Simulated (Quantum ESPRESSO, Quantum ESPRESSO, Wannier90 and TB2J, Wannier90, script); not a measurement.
## VRu: a test of exchange couplings that could not be completed

Aim: exchange couplings of VRu from a Wannier model, and a test of them on the energies of other orders.

Method: PBE, plane waves, collinear spins, in Quantum ESPRESSO, Wannier90 and TB2J.

## 1. The starting structure

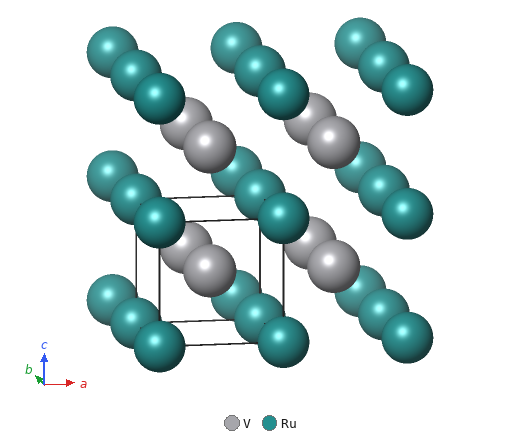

Start, viewed slightly off an axis; vanadium grey, ruthenium teal. 2×2×2 cells are drawn. Some periodic images of atoms are drawn too.

Coordinates:

```cif
data_structure
_symmetry_space_group_name_H-M 'Pm-3m'
_symmetry_Int_Tables_number 221
_cell_length_a 2.9900
_cell_length_b 2.9900
_cell_length_c 2.9900
_cell_angle_alpha 90.000
_cell_angle_beta 90.000
_cell_angle_gamma 90.000
_cell_volume 26.73
loop_
_atom_site_label
_atom_site_type_symbol
_atom_site_symmetry_multiplicity
_atom_site_Wyckoff_symbol
_atom_site_fract_x
_atom_site_fract_y
_atom_site_fract_z
_atom_site_occupancy
V1 V 1 b 0.50000 0.50000 0.50000 1
Ru1 Ru 1 a 0.00000 0.00000 0.00000 1
```

The cell is taken from the Crystallography Open Database. 

## 2. The magnetic state

Isotropic couplings come from the two spin channels of a collinear state, so this run has no spin–orbit coupling. It also sets the energy scale for the windows.

Starting order: parallel moments.

File scf.in:

```
&control
  calculation = 'scf', prefix = 'w', outdir = './tmp', pseudo_dir = './pseudo'
/
&system
  ibrav = 0, nat = 2, ntyp = 2
  ecutwfc = 71
  occupations = 'smearing', smearing = 'fd', degauss = 0.003675
  nbnd = 29
  nspin = 2
  starting_magnetization(1) = 0.173
  starting_magnetization(2) = 0.141
/
&electrons
  conv_thr = 1e-09, mixing_beta = 0.1, mixing_mode = 'local-TF', electron_maxstep = 100
/
CELL_PARAMETERS angstrom
 2.99000000 0.00000000 0.00000000
 0.00000000 2.99000000 0.00000000
 0.00000000 0.00000000 2.99000000
ATOMIC_SPECIES
 V 1.0 V.upf
 Ru 1.0 Ru.upf
ATOMIC_POSITIONS crystal
 V 0.50000000 0.50000000 0.50000000
 Ru 0.00000000 0.00000000 0.00000000
K_POINTS automatic
 7 7 7 0 0 0
```

Started as:

```sh
> OMP_NUM_THREADS=1 mpirun -n 4 pw.x -nk 4 -in scf.in > scf.out
```

What it wrote:

```text
[excerpt: banner, timings and solver notes left out]
Program PWSCF v.7.5 starts
     bravais-lattice index     =            0
     lattice parameter (alat)  =       5.6503  a.u.
     unit-cell volume          =     180.3890 (a.u.)^3
     number of atoms/cell      =            2
     number of atomic types    =            2
     number of electrons       =        29.00
     number of Kohn-Sham states=           29
     kinetic-energy cutoff     =      71.0000  Ry
     charge density cutoff     =     284.0000  Ry
     scf convergence threshold =      1.0E-09
     mixing beta               =       0.1000
     number of iterations used =            8  local-TF  mixing
     Exchange-correlation= PBE
                           (   1   4   3   4   0   0   0)
     celldm(1)=   5.650281  celldm(2)=   0.000000  celldm(3)=   0.000000
     celldm(4)=   0.000000  celldm(5)=   0.000000  celldm(6)=   0.000000
     crystal axes: (cart. coord. in units of alat)
               a(1) = (   1.000000   0.000000   0.000000 )
               a(2) = (   0.000000   1.000000   0.000000 )
               a(3) = (   0.000000   0.000000   1.000000 )
     reciprocal axes: (cart. coord. in units 2 pi/alat)
               b(1) = (  1.000000  0.000000  0.000000 )
               b(2) = (  0.000000  1.000000  0.000000 )
               b(3) = (  0.000000  0.000000  1.000000 )
     PseudoPot. # 1 for V  read from file:
     ./pseudo/V.upf
     Pseudo is Norm-conserving + core correction, Zval = 13.0
     Generated using ONCVPSP code by D. R. Hamann
     PseudoPot. # 2 for Ru read from file:
     ./pseudo/Ru.upf
     Pseudo is Norm-conserving + core correction, Zval = 16.0
     Generated using ONCVPSP code by D. R. Hamann
     atomic species   valence    mass     pseudopotential
     V                13.00     1.00000     V ( 1.00)
     Ru               16.00     1.00000     Ru( 1.00)
     Starting magnetic structure
     atomic species   magnetization
     V               0.173
     Ru              0.141
     48 Sym. Ops., with inversion, found
   Cartesian axes
     site n.     atom                  positions (alat units)
         1        V      tau(   1) = (   0.5000000   0.5000000   0.5000000  )
         2        Ru     tau(   2) = (   0.0000000   0.0000000   0.0000000  )
     number of k points=    20  Fermi-Dirac smearing, width (Ry)=  0.0037
[... cut ...]
          k = 0.2857 0.2857 0.2857 (  1809 PWs)   bands (ev):
   -52.0986 -43.3589 -22.1541 -22.1522 -22.1522 -17.2201 -17.2201 -17.2160
    16.6205  17.4324  17.4324  17.8363  18.0011  18.0011  22.0109  22.0109
    22.4962  22.4962  24.2097  30.0393  30.0393  31.4768  36.0559  36.0559
    37.6218  42.1135  43.3039  43.3039  43.5480
          k = 0.2857 0.2857 0.4286 (  1817 PWs)   bands (ev):
   -52.0933 -43.3535 -22.2234 -22.1532 -22.1353 -17.2673 -17.2327 -17.2041
    16.4487  17.2002  17.3473  17.9618  18.0372  19.4048  21.7623  21.9055
    22.2521  22.8813  25.6076  27.4858  32.1409  32.2115  34.0713  34.1726
    37.4403  39.4839  44.0527  44.7027  46.0494
          k = 0.2857 0.4286 0.4286 (  1809 PWs)   bands (ev):
   -52.0881 -43.3478 -22.2153 -22.2147 -22.1295 -17.2690 -17.2678 -17.2236
    16.3175  17.1265  17.1419  17.6616  19.5118  19.5583  21.6624  21.7249
    22.5929  22.9311  26.9528  28.0395  30.6564  32.0506  33.1419  34.7137
    35.3160  37.0164  45.9562  46.1274  47.7584
          k = 0.4286 0.4286 0.4286 (  1826 PWs)   bands (ev):
   -52.0831 -43.3424 -22.2000 -22.1951 -22.1951 -17.2845 -17.2845 -17.2759
    16.7406  16.9513  16.9513  19.0686  19.0686  19.1082  21.5734  21.5734
    22.9312  22.9312  28.7086  30.3569  30.3569  31.4853  32.6164  32.9172
    32.9172  34.6905  48.4902  48.6515  48.6515
     the Fermi energy is    21.1385 ev
!    total energy              =    -349.81247466 Ry
     estimated scf accuracy    <          2.2E-10 Ry
     smearing contrib. (-TS)   =      -0.00150970 Ry
     internal energy E=F+TS    =    -349.81096496 Ry
     The total energy is F=E-TS. E is the sum of the following terms:
     one-electron contribution =     -77.29603753 Ry
     hartree contribution      =      57.00567846 Ry
     xc contribution           =     -57.06393309 Ry
     ewald contribution        =    -272.45667280 Ry
     total magnetization       =     0.51 Bohr mag/cell
     absolute magnetization    =     0.68 Bohr mag/cell
     convergence has been achieved in  21 iterations
     XML data file, charge density, pseudopotentials, collected wavefunctions
     Called by init_run:
     Called by electrons:
     Called by c_bands:
     Called by *egterg:
     Called by h_psi:
                                        0.00s GPU  (     577 calls)
     General routines
     Parallel routines
=------------------------------------------------------------------------------=
   JOB DONE.
=------------------------------------------------------------------------------=
=------------------------------------------------------------------------------=
   JOB DONE.
=------------------------------------------------------------------------------=
```

The job ended after 9.2 s (4 MPI ranks of Arm Neoverse V2, shared host).

This step gave:

* Fermi energy: 21.14 eV
* magnetization: 0.51 μB
* absolute magnetization: 0.68 μB

Spin moment in the sphere by atom:

| atom | spin moment in the sphere (μB) |
| --- | --- |
| V1 | 0.532 |
| Ru2 | -0.079 |

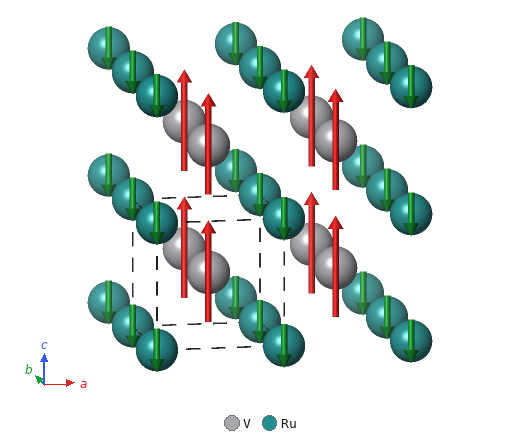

Spin moment in the sphere as arrows, the longest 0.532 μB. Up and down stand for the sign. Arrows give size and sign along the axis of quantisation, drawn up and down the page. Each arrow also spans its atom, so small moments look longer than they are. The two directions have two colours. 2×2×2 cells are drawn. Some periodic images of atoms are drawn too.

The largest moment ends at 0.53 μB, far under the largest typed one.

## 3. States on the Wannier mesh

This interface needs every point of a uniform mesh, without symmetry, and many empty states for the outer window.

File nscf.in:

```
&control
  calculation = 'nscf', prefix = 'w', outdir = './tmp', pseudo_dir = './pseudo', verbosity = 'low'
/
&system
  ibrav = 0, nat = 2, ntyp = 2
  ecutwfc = 71
  occupations = 'smearing', smearing = 'fd', degauss = 0.003675
  nbnd = 46
  nspin = 2
  starting_magnetization(1) = 0.173
  starting_magnetization(2) = 0.141
  nosym = .true., noinv = .true.
/
&electrons
  conv_thr = 1e-09, mixing_beta = 0.1, mixing_mode = 'local-TF', electron_maxstep = 100, diago_full_acc = .true.
/
CELL_PARAMETERS angstrom
 2.99000000 0.00000000 0.00000000
 0.00000000 2.99000000 0.00000000
 0.00000000 0.00000000 2.99000000
ATOMIC_SPECIES
 V 1.0 V.upf
 Ru 1.0 Ru.upf
ATOMIC_POSITIONS crystal
 V 0.50000000 0.50000000 0.50000000
 Ru 0.00000000 0.00000000 0.00000000
K_POINTS crystal
125
 0.0000000000 0.0000000000 0.0000000000 0.00800000
 0.0000000000 0.0000000000 0.2000000000 0.00800000
 0.0000000000 0.0000000000 0.4000000000 0.00800000
 ... (the rest of the uniform mesh)
```

Started as:

```sh
> OMP_NUM_THREADS=1 mpirun -n 4 pw.x -nk 4 -in nscf.in > nscf.out
```

What it wrote:

```text
[excerpt: banner, timings and solver notes left out]
[banner, memory and clock lines left out]
     bravais-lattice index     =            0
     lattice parameter (alat)  =       5.6503  a.u.
     unit-cell volume          =     180.3890 (a.u.)^3
     number of atoms/cell      =            2
     number of atomic types    =            2
     number of electrons       =        29.00
     number of Kohn-Sham states=           46
     kinetic-energy cutoff     =      71.0000  Ry
     charge density cutoff     =     284.0000  Ry
[...]
new r_m :   0.3572 (alat units)  2.0185 (a.u.) for type    2
     The potential is recalculated from file :
     ./tmp/w.save/charge-density
     Starting wfcs are   20 randomized atomic wfcs +   26 random wfcs
     Band Structure Calculation
     End of band structure calculation
     Number of k-points >= 100: set verbosity='high' to print the bands.
     the Fermi energy is    21.1558 ev
     (compare with:    21.1385 eV, computed in scf)
     XML data file, pseudopotentials, collected wavefunctions
                                        0.00s GPU  (    2261 calls)
                                        0.00s GPU  (    2261 calls)
```

Elapsed: 37 s, on 4 MPI ranks; 2.4 min of CPU time.

## 4. The interface to Wannier90, spin up

Overlaps and projections are written for Wannier90; the same call with spin_component = 'down' serves the other channel.

File pw2wan.in:

```
&inputpp
  outdir = './tmp', prefix = 'w', seedname = 'w_up'
  write_mmn = .true., write_amn = .true., spin_component = 'up'
/
```

Started as:

```sh
> OMP_NUM_THREADS=1 mpirun -n 4 pw2wannier90.x -in pw2wan.in > pw2wannier90_up.out
```

What it wrote:

```text
[excerpt: banner, timings and solver notes left out]
[banner, memory and clock lines left out]
     Reading nscf_save data
     ./tmp/w.save/
     IMPORTANT: XC functional enforced from input :
     Exchange-correlation= PBE
                           (   1   4   3   4   0   0   0)
     Any further DFT definition will be discarded
     Please, verify this is what you really want
     Reading collected, re-writing distributed wavefunctions
      Spin CASE ( up )
  Wannier mode is: standalone
  -----------------
  *** Reading nnkp
  -----------------
[...]
[... cut ...]
    0.000000    0.000000    0.000000  2  4  1    1.000000
    0.000000    0.000000    0.000000  2  5  1    1.000000
  Reading data about k-point neighbours
  All neighbours are found
  Opening pp-files
  *** Compute  A projections
  Number of local k points =      250
  AMN calculated
  ---------------
  *** Compute  M
  ---------------
  Number of local k points =      250
  MMN calculated
  *** Orbital terms are not computed
  *** SHC terms are not computed
  ----------------
  *** Write bands
  ----------------
  *** Plot info is not printed
  *** Parity info is not printed
  ------------
  *** Stop pp
  ------------
     Internal routines:
     Internal routines:
```

The job ended after 12 s (4 MPI ranks).

## 5. Wannier90, spin up

Wannier90 first disentangles the subspace, then fixes the gauge.

File w_up.win:

```
num_wann = 18
num_bands = 38
exclude_bands = 1-8
dis_win_max = 69.84
dis_froz_max = 24.14
dis_num_iter = 200
dis_conv_tol = 1e-7
dis_mix_ratio = 0.8
num_iter = 100
conv_tol = 1e-6
conv_window = 4
num_print_cycles = 50
guiding_centres = true
write_hr = true
write_xyz = true
begin projections
f=0.500000,0.500000,0.500000:s;p;d
f=0.000000,0.000000,0.000000:s;p;d
end projections
begin unit_cell_cart
ang
 2.99000000 0.00000000 0.00000000
 0.00000000 2.99000000 0.00000000
 0.00000000 0.00000000 2.99000000
end unit_cell_cart
begin atoms_frac
V 0.50000000 0.50000000 0.50000000
Ru 0.00000000 0.00000000 0.00000000
end atoms_frac
mp_grid = 5 5 5
begin kpoints
 0.0000000000 0.0000000000 0.0000000000
 0.0000000000 0.0000000000 0.2000000000
 0.0000000000 0.0000000000 0.4000000000
 ... (the rest of the uniform mesh)
end kpoints
```

Started as:

```sh
> OMP_NUM_THREADS=1 mpirun -n 4 wannier90.x w_up > wannier90_up.out
```

What it wrote:

```text
[excerpt: banners, tables of k-points and intermediate centres left out]
                                    SYSTEM
                                    ------
                              Lattice Vectors (Ang)
                    a_1     2.990000   0.000000   0.000000
                    a_2     0.000000   2.990000   0.000000
                    a_3     0.000000   0.000000   2.990000
                   Unit Cell Volume:      26.73090  (Ang^3)
                        Reciprocal-Space Vectors (Ang^-1)
                    b_1     2.101400   0.000000   0.000000
[...]
 All done: wannier90 exiting
```

Numbers from this step:

- gauge-invariant spread: 12.89 Å²
- diagonal spread: 0.004263 Å²
- off-diagonal spread: 3.319 Å²
- total spread: 16.21 Å²

Interpolated by postw90 (geninterp) along a path through the zone, the model misses the run's bands near the Fermi energy by 10 meV r.m.s. (62 meV at most).

## 6. Subspace and localisation, spin down

w_dn.win is the same file as w_up.win; the overlaps are those of the other spin channel.

Started as:

```sh
> OMP_NUM_THREADS=1 mpirun -n 4 wannier90.x w_dn > wannier90_dn.out
```

What it wrote:

```text
[excerpt: banners, tables of k-points and intermediate centres left out]
                                    SYSTEM
                                    ------
                              Lattice Vectors (Ang)
                    a_1     2.990000   0.000000   0.000000
                    a_2     0.000000   2.990000   0.000000
                    a_3     0.000000   0.000000   2.990000
                   Unit Cell Volume:      26.73090  (Ang^3)
                        Reciprocal-Space Vectors (Ang^-1)
                    b_1     2.101400   0.000000   0.000000
[...]
 All done: wannier90 exiting
```

Numbers from this step:

| Item | Value |
| --- | --- |
| gauge-invariant spread | 12.93 Å² |
| diagonal spread | 0.001201 Å² |
| off-diagonal spread | 2.505 Å² |
| total spread | 15.44 Å² |

Interpolated by postw90 (geninterp) along a path through the zone, the model misses the run's bands near the Fermi energy by 11 meV r.m.s. (72 meV at most).

(Continued in part 2 of 2.)

[Logs and program files are shortened in this print: banners, set-up blocks, solver, clock and traceback lines can be left out without a mark of their own.]

[Logs are printed without paths, hosts, clocks, repeated set-up lines and the standing remarks that a program may print on its own settings, such as how far it seeks lower states.]

[Hosts, paths, dates, database ids (printed as entryN), source tags and the programs' standing remarks are cut or masked in the printed files.]

[Where a cell is said to come from a database of computed structures, the database is the Materials Project.]

[Lattice constants of own cells that a recipe calls measured were typed without a cited source.]
